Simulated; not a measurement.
# Counting the atoms in a cell of Pt

Pt, cubic, space group Fm3̄m (No. 225), with a = 3.918 Å. Cell and atoms were relaxed with PBEsol.

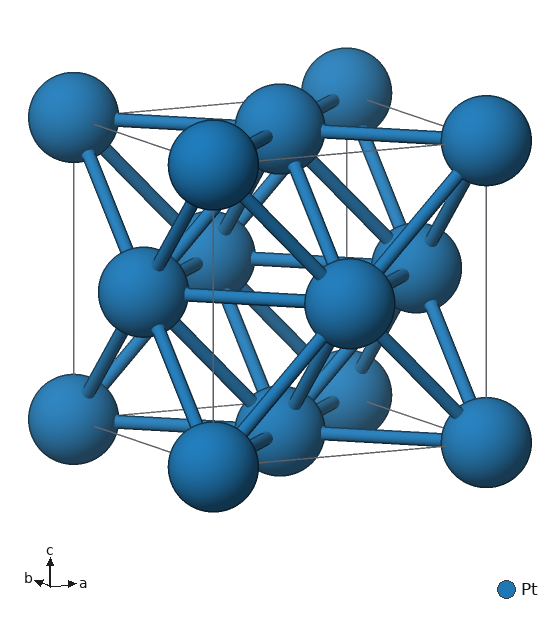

The picture shows more atoms than one cell owns: a corner is shared by eight cells, an edge by four and a face by two. That gives:

| element | place | drawn | share of each | atoms |
| --- | --- | --- | --- | --- |
| Pt | at a corner | 8 | 1/8 | 1 |
| Pt | on a face | 6 | 1/2 | 3 |

So the cell holds 4 Pt.

Its volume is 60.14 Å³ and the atoms in it weigh 780.34 u, so the density is 780.34 × 1.6605 / 60.14 = 21.55 g/cm³.

Cost of the run (cell relaxation, PBEsol, Pt, 1 atom, k-mesh 22×22×22, cutoff 420 eV): 9.8 s of wall time on 4 threads of Intel Xeon at 2.50GHz (Skylake/Cascade Lake), shared host.
